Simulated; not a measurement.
# Relaxation around Hf on the Zn site in KZnF₃

Hf on the Zn site in KZnF₃, a crystal with space group Pm3̄m: charge state +1, in a supercell of 40 atoms whose total spin moment was set to 1 μB. The atoms were relaxed with PBEsol.

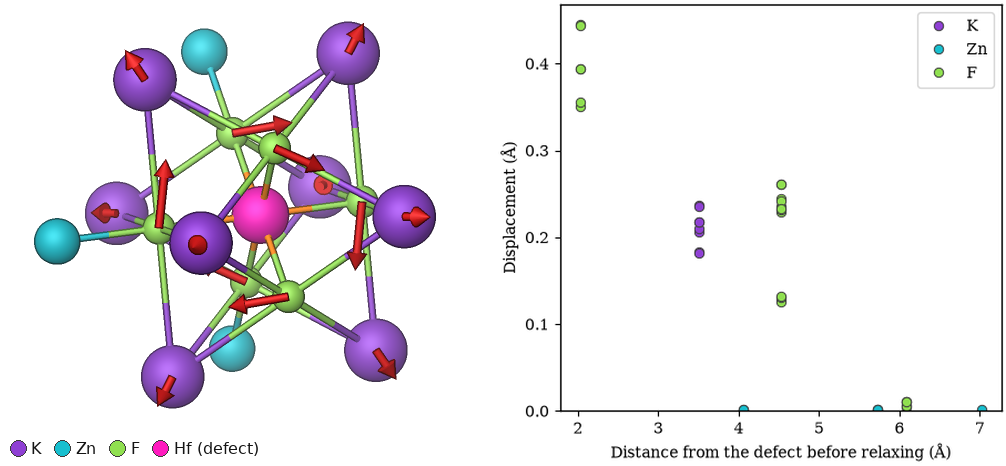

Left: the surroundings of the defect before relaxing, with arrows 3 times as long as the displacements. Right: how far each other atom moves.

The nearest neighbours of the Hf atom are six F. Their distance from it shrinks from 2.03 to 1.99 Å on average. Most of their motion is sideways. The largest displacement of another atom is 0.45 Å; beyond 4.1 Å, half the shortest distance between a defect and its periodic image, no atom moves by more than 0.27 Å.

Measured cost: 4.9 min on 2 threads of Arm Neoverse V2, shared host (relaxation of atoms, PBEsol, spin-polarised, K8HfZn7F24, 40 atoms, charge +1, k-mesh 1×1×1, cutoff 420 eV).
